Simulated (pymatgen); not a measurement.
# The Debye–Waller factor in a powder pattern: CuRh₂S₄

Ferrorhodsite (CuRh₂S₄), cubic, space group Fd3̄m (No. 227), a = 9.890 Å. The lines were computed for X-rays of 0.3542 Å by kinematic theory, once with the atoms at rest and then with B factors that average 0.73 Å², 1.45 Å² and 2.91 Å². Each pattern is scaled to its strongest line; the right panel compares each line with its height for atoms at rest, relative to the line at the lowest angle.

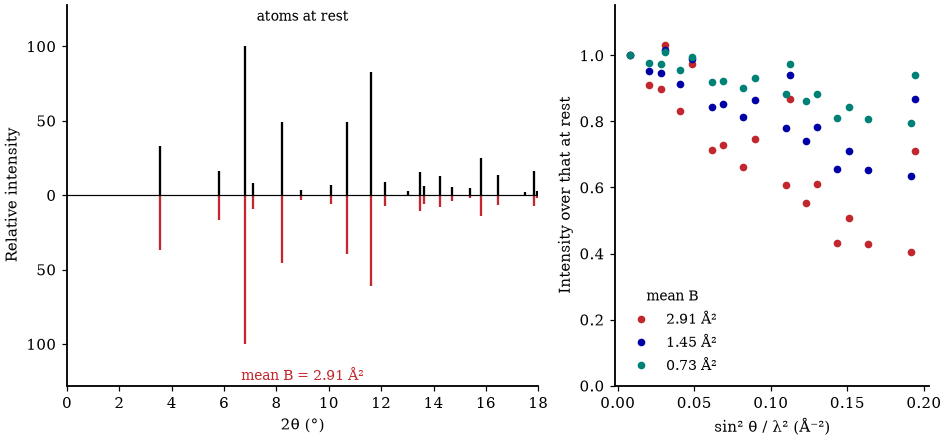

Thermal motion leaves every line where it is and weakens it by exp(−2B sin² θ/λ²), the more the higher the angle. (662) at 17.96°, the line at the highest angle that all runs share, keeps 71 % of its intensity when B averages 2.91 Å², measured against (111) at 3.56°. The formula with that mean B gives 34 %. The difference comes from the atoms' unlike B factors, which weigh differently in each line.

Run times and hardware (pymatgen, X-ray powder pattern, CuRh2S4): 4 runs, 1.5 s each, on 1 thread of Arm Neoverse V1, shared host.
